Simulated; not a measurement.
# Which axis? Three views of Ba₂ZrS₄

Ba₂ZrS₄, tetragonal, space group I4/mmm (No. 139), with a = 4.926 Å and c = 15.574 Å. The picture shows the structure after relaxing cell and atoms with PBEsol.

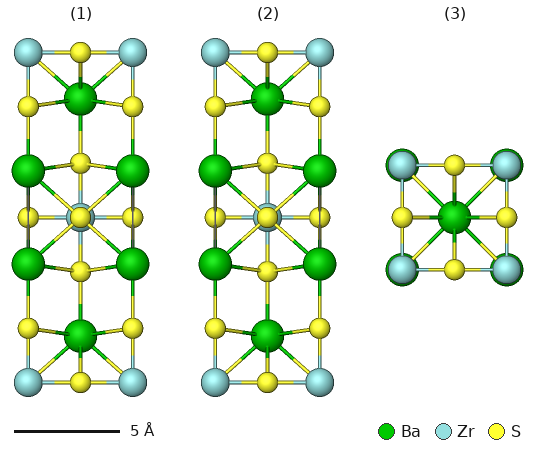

**Which panel looks down c?** Panel (3). Down c the outline of a tetragonal cell is a square, 4.93 Å on a side. The other two show rectangles of 4.93 by 15.57 Å.

Atoms that lie behind one another merge in such a view: the 41 balls drawn show at 21 places down a, 21 places down b and 9 places down c.

The structure is taken as given: this run doesn't tell whether it is the form that the compound takes at room conditions.

Run time: 34 s on 4 threads of Arm Neoverse V1, shared host (cell relaxation, PBEsol, Ba2ZrS4, 7 atoms, k-mesh 8×8×8, cutoff 420 eV).
